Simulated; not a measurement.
## Field-gradient calculation of PbO$_{2}$

System: PbO$_{2}$ (P4₂/mnm, 6 atoms in the cell).
Method: DFT, PBE, plane waves, PAW, no spin polarisation.

The structure derives from an entry of the Crystallography Open Database.

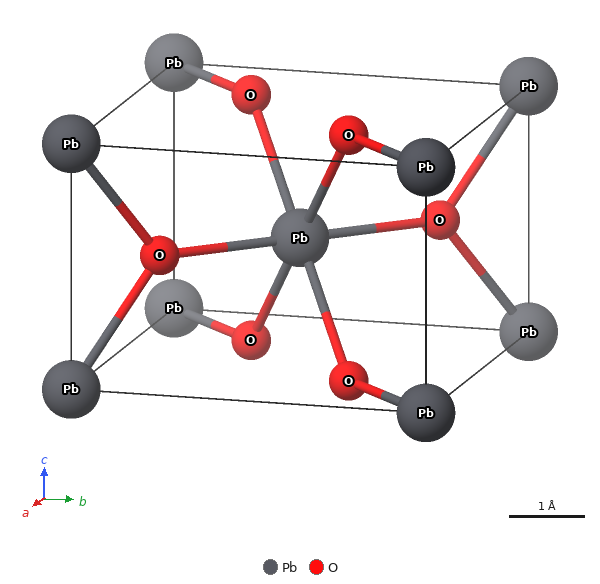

**Figure 1.** The structure (ball-and-stick view of the cell of the calculation, seen slightly off an axis). Near neighbours in the crystal (not all of them lie inside the picture): Pb has 6 O at 2.15 to 2.17 Å; O has 3 Pb at 2.15 to 2.17 Å.

**Results in brief**

```tsv
quantity	value
outcome	converged
space group (tolerance 0.01 Å)	P4₂/mnm (136)
electrons treated	52
free energy	−26076.9674 eV
Fermi energy	8.248 eV
pressure	8.78 GPa
field gradient V_zz (10²¹ V/m²)	Pb 13.27, Pb 13.27, O −12.53, O −12.53, O −12.53, O −12.53
largest force (length of the vector)	0.007 eV/Å
hardware	1 thread of Arm Neoverse V2, 112 GiB of memory available, shared host
wall time	8.8 s
peak memory	0.43 GiB
```

Settings chosen away from the usual ones: kpoints.mp_grid.grid = [6, 6, 9], basis.ecutwfc = "25.7 Ry". These settings are looser than, or depart from, a standard set-up, so the numbers are not reference values for this system. The program warns: the cutoff is below the recommended one; the field gradients leave out spin–orbit coupling. Spin–orbit coupling is left out, which matters for Pb.

**Input**
```yaml
crystal:
  lattice:
    - [4.9578, 0.0, 0.0]
    - [0.0, 4.9578, 0.0]
    - [0.0, 0.0, 3.3878]
  atoms:
    - { symbol: Pb, position: [0.0, 0.0, 0.0] }
    - { symbol: Pb, position: [0.5, 0.5, 0.5] }
    - { symbol: O, position: [0.3067, 0.3067, 0.0] }
    - { symbol: O, position: [0.1933, 0.8067, 0.5] }
    - { symbol: O, position: [0.6933, 0.6933, 0.0] }
    - { symbol: O, position: [0.8067, 0.1933, 0.5] }
kpoints:
  mp_grid: { grid: [6, 6, 9] }
scf:
  occupations: { method: fermi_dirac, width: 0.02 }
hamiltonian:
  xc: pbe
  pseudopotentials: { kind: paw }
output:
  forces: true
  stress: true
  populations: true
  efg: { quadrupole_moments_barn: { O: -0.02558 }, contact_densities: true }
basis:
  ecutwfc: "25.7 Ry"
```

Launched with:
```bash
dft run input.yaml --threads 1 --pin off --max-ram 3072MiB --backend cpu --events-out ev --progress --plain --runs-dir out
```

**Output**
```
Warning: basis.ecutwfc = 349.6663132609458 eV is below the records' recommended 420 eV, and the density's cutoff is lower with it unless basis.ecutrho_ratio is high enough to keep the records' density cutoff: compare with a run at a higher cutoff
Pb: output.efg is read without spin–orbit coupling, which moves field gradients at and beside such atoms by some per cent and up to a factor of two; PAW files take it under magnetization.noncollinear and magnetization.spin_orbit
Engine: dft, aarch64-unknown-linux-gnu
Pseudopotentials: kind: paw
Pseudopotential: Pb, paw, valence charge 14, recommended cutoff 420 eV (normal), Pb.paw
Pseudopotential: O, paw, valence charge 6, recommended cutoff 420 eV (normal), O.paw
Functional definition: PBE
  parameter kappa = 0.804
  parameter beta = 0.06672455060314922
  exchange = pbe_x(kappa = kappa, mu = beta*pi^2/3)
  correlation = pbe_c(beta = beta)
Crystal: 6 atoms, lattice volume = 83.271 Å³
Basis set: ecut = 349.6663132609458 eV, 1219 PW (Γ), exchange–correlation on 64×64×48 points (8 copies of the dense FFT grid, shifted against one another)
Bands: 32, of which v1, the nominal top of the filled ones, is band 26 counted from 1 (25 counted from 0)
Symmetry: 16 space group operations
Space group: P42/mnm (ITA 136), of the structure as read, at distance tolerance 4.4e-5 Å
k-points: 50 of 324
Non-local potential: Pb, projectors of the file, l = 0: 2, l = 1: 2, l = 2: 2, l = 3: 2
Non-local potential: O, projectors of the file, l = 0: 2, l = 1: 2, l = 2: 1
PAW form: soft (Blöchl's): semilocal exchange-correlation on the pseudo side does not see the compensation charge
PAW one-centre angular grid: Pb, 590 points (default); XC on 64 Gauss nodes
PAW one-centre angular grid: O, 110 points (default); XC on 64 Gauss nodes
Initial density: superposition of atomic densities (neutral atoms: chi_scale 0, normalization atom), corrected by the library's trained network
Initial wavefunctions: pseudopotential atomic-orbital guess
Functional: x = pbe(κ = 0.804, μ = 0.2195149727645171), c = pbe(β = 0.06672455060314922)
SCF iter   1: F=—  HF=-26076.964576 eV  |F-HF|=—  |Δ(HF+E_count)|=         —  Δρ=6.89e-3  dr2=1.61e-2  ethr=1.77e-3  ⟨swp⟩=6.9  Hψ=7418  notcnv=0  defer=2
preconditioner: auto → Resta (q_TF=auto, 2.522 Å⁻¹)  ε∞=4.2  [insulator: Δε(μ)=0.082 eV  Ē_g=16.441 eV  σ=0.020 eV  W_gap=0.76  n_scr=18 (ndim 8)  ℏωp=29.3 eV  f_vac=0.052  D(μ)=0.12/eV (n_scr^D=0)  ε∞_Penn≈4.2]
SCF iter   2: F=—  HF=-26076.965500 eV  |F-HF|=—  |Δ(HF+E_count)|=   9.23e-4  Δρ=2.61e-3  dr2=1.91e-3  ethr=3.10e-5  ⟨swp⟩=3.0  Hψ=3752  notcnv=0  defer=84
SCF iter   3: F=—  HF=-26076.966745 eV  |F-HF|=—  |Δ(HF+E_count)|=   1.25e-3  Δρ=1.33e-3  dr2=4.78e-4  ethr=3.68e-6  ⟨swp⟩=2.0  Hψ=2184  notcnv=0  defer=84
SCF iter   4: F=—  HF=-26076.967380 eV  |F-HF|=—  |Δ(HF+E_count)|=   6.35e-4  Δρ=1.76e-4  dr2=2.15e-5  ethr=9.19e-7  ⟨swp⟩=2.0  Hψ=3032  notcnv=0  defer=84
SCF iter   5: F=—  HF=-26076.967386 eV  |F-HF|=—  |Δ(HF+E_count)|=   5.10e-6  Δρ=6.03e-5  dr2=3.13e-6  ethr=4.14e-8  ⟨swp⟩=2.6  Hψ=2791  notcnv=0  defer=84
SCF iter   6: F=-26076.967386 eV  HF=-26076.967386 eV  |F-HF|=3.14e-8  |Δ(HF+E_count)|=   8.86e-7  Δρ=8.06e-6  dr2=4.90e-8  ethr=1.92e-10  ⟨swp⟩=9.6  Hψ=9352  notcnv=0
SCF 1 converged in 6 iterations: F = -26076.967386 eV  dr2 = 4.90e-8
  greatest PAW one-centre occupation: 0.988 electrons in one spin orbital (limit 2), on the Pb atom at site 0 (counted from 0), in its partial waves of l = 2
```

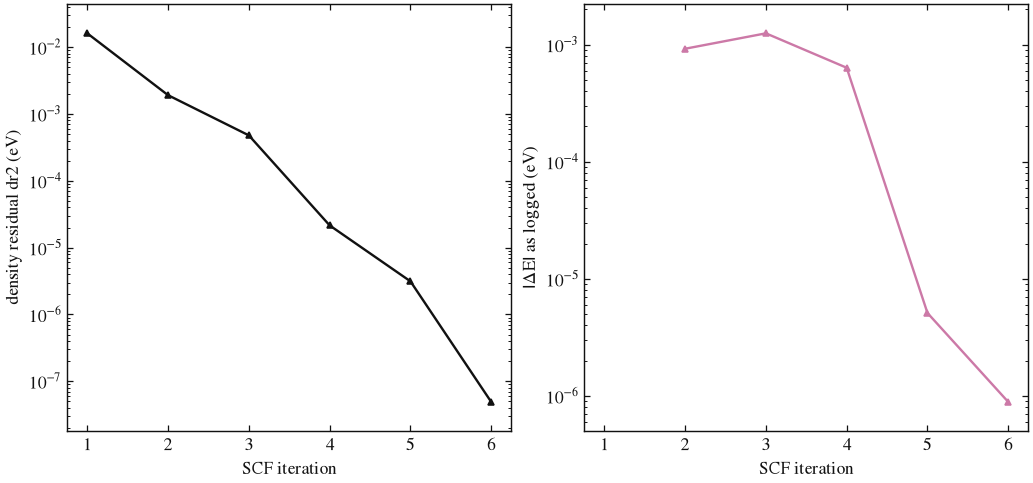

**Figure 2.** Convergence of the self-consistent field: density residual dr2 and size of the energy change against the SCF iteration. The residual falls at every step.

```
SCF converged after 6 iterations
Free energy (F): -26076.967386 eV
Harris-Foulkes:  -26076.967386 eV  (|F-HF|=3.14e-8)
Internal energy: -26076.967188 eV  (E = F + TS)
E sigma→0 (E₀):  -26076.967287 eV
Entropy (-TS):   -0.000199 eV (-0.033 meV/atom)
Fermi energy:    8.248106 eV
--- Per-component energies (eV) ---
  E_band       = -71.952943
  E_kinetic    = 1288.600988
  E_local      = -3396.080285  (includes V_loc(G=0)·N_el)
  E_nonlocal   = 901.384207
  E_hartree    = 1309.025734
  E_xc         = -728.123734
  E_vxc        = -632.183184  (∫ρ·V_xc dr)
  E_paw        = -21468.426025  (= ΣΔE_a)
  E_vpaw       = -851.740925  (= ΣTr[D̂ρ^β])
  E_aug_tail   = 0.013446  (compensation charges beyond the density's cutoff)
  E_ewald      = -3983.361518
  E_smearing   = -0.000199  (= −TS)
  E_closure    = -0.000000  (closes the sum)
  Σ components = -26076.967386   (vs F -26076.967386, Δ=0.00e0)
--- Forces (eV/Å), atoms counted from 1 ---
  atom   1  Pb     0.00000000    -0.00000000     0.00000000
  atom   2  Pb     0.00000000     0.00000000     0.00000000
  atom   3  O     -0.00519219    -0.00519219     0.00000000
  atom   4  O      0.00519219    -0.00519219     0.00000000
  atom   5  O      0.00519219     0.00519219     0.00000000
  atom   6  O     -0.00519219     0.00519219     0.00000000
  max |Σ_I F_I| component: 3.47e-18 eV/Å
--- Stress (GPa, compression-positive) ---
        8.139098       0.000000       0.000000
        0.000000       8.139098       0.000000
        0.000000       0.000000      10.066622
  P = ⅓ Tr σ = 8.7816 GPa (87.816 kbar)
--- PAW observables at the nuclei: V_zz in 10²¹ V/m², potentials from the cell's mean, atoms counted from 1 ---
  atom   1  Pb V_zz =   +13.271088   η = 0.4913   by run symmetry: allowed
            electrostatic potential = -17480.378487 V   contact ρ = 16531424.836492 e/Å³
  atom   2  Pb V_zz =   +13.271088   η = 0.4913   by run symmetry: allowed
            electrostatic potential = -17480.378487 V   contact ρ = 16531424.836492 e/Å³
  atom   3  O  V_zz =   -12.526860   η = 0.2033   by run symmetry: allowed   C_q = +7.7481 MHz
            electrostatic potential = -626.975094 V   contact ρ = 2159.551300 e/Å³
  atom   4  O  V_zz =   -12.526860   η = 0.2033   by run symmetry: allowed   C_q = +7.7481 MHz
            electrostatic potential = -626.975094 V   contact ρ = 2159.551300 e/Å³
  atom   5  O  V_zz =   -12.526860   η = 0.2033   by run symmetry: allowed   C_q = +7.7481 MHz
            electrostatic potential = -626.975094 V   contact ρ = 2159.551300 e/Å³
  atom   6  O  V_zz =   -12.526860   η = 0.2033   by run symmetry: allowed   C_q = +7.7481 MHz
            electrostatic potential = -626.975094 V   contact ρ = 2159.551300 e/Å³
--- Band table (eV; the first three rows and the last of 50) ---
  k-point 0: bands = ["-10.1777", "-10.0531", "-8.3746", "-8.3746", "-7.3647", "-7.1373", "-7.0974", "-7.0974", "-6.9148", "-6.7950", "-6.7554", "-6.7334", "-6.7334", "-4.5944", "0.1015", "4.8296", "4.8641", "4.8641", "6.1065", "6.4435", "6.4510", "7.5877", "7.5877", "7.6243", "7.6309", "7.6309", "8.2800", "12.6701", "14.1858", "14.1858", "17.9670", "18.2737"]
  k-point 1: bands = ["-10.0830", "-9.9854", "-8.6385", "-8.6385", "-7.3371", "-7.1011", "-6.9061", "-6.8440", "-6.8440", "-6.7910", "-6.7564", "-6.6702", "-6.6702", "-4.6904", "0.0403", "4.8119", "4.9620", "4.9620", "5.0558", "6.1571", "6.9067", "7.1643", "7.1643", "7.6835", "7.6835", "8.1984", "8.4106", "12.7635", "14.6418", "14.6418", "17.1481", "19.0735"]
  k-point 2: bands = ["-9.8326", "-9.8044", "-9.0654", "-9.0654", "-7.2475", "-7.0057", "-6.8826", "-6.8289", "-6.8289", "-6.7772", "-6.7606", "-6.1145", "-6.1145", "-4.9905", "-0.0511", "3.6089", "4.8078", "5.1900", "5.1900", "6.3042", "6.3997", "6.3997", "6.5818", "7.6444", "7.6444", "7.9666", "9.7351", "12.8909", "15.7041", "15.7041", "16.5094", "19.3146"]
  k-point 49: bands = ["-9.6171", "-9.6171", "-9.3371", "-9.3371", "-6.9117", "-6.9117", "-6.7899", "-6.7899", "-6.7544", "-6.7544", "-6.3177", "-6.3177", "-5.2304", "-5.2304", "0.3340", "0.3340", "4.2774", "4.2774", "6.1740", "6.1740", "6.3770", "6.3770", "7.5427", "7.5427", "7.6657", "7.6657", "11.1769", "11.1769", "16.6776", "16.6776", "18.1684", "18.1684"]
--- Löwdin populations: 6 sites ---
  site symbol       q [e]
     0     Pb     12.3952
     1     Pb     12.3952
     2      O      6.7282
     3      O      6.7282
     4      O      6.7282
     5      O      6.7282
  spilling = 0.005704 (of n_electrons = 52.000000)
```

**File populations.tsv**
```
# site	symbol	l	j	q
# orbitals = lowdin
# n_electrons = 52.000000
# spilling = 0.005704
0	Pb	0_6S	-	1.103671
0	Pb	1_6P	-	1.306919
0	Pb	2_5D	-	9.984634
1	Pb	0_6S	-	1.103671
1	Pb	1_6P	-	1.306919
1	Pb	2_5D	-	9.984634
2	O	0_2S	-	1.770892
2	O	1_2P	-	4.957349
3	O	0_2S	-	1.770892
3	O	1_2P	-	4.957349
4	O	0_2S	-	1.770892
4	O	1_2P	-	4.957349
5	O	0_2S	-	1.770892
5	O	1_2P	-	4.957349
```
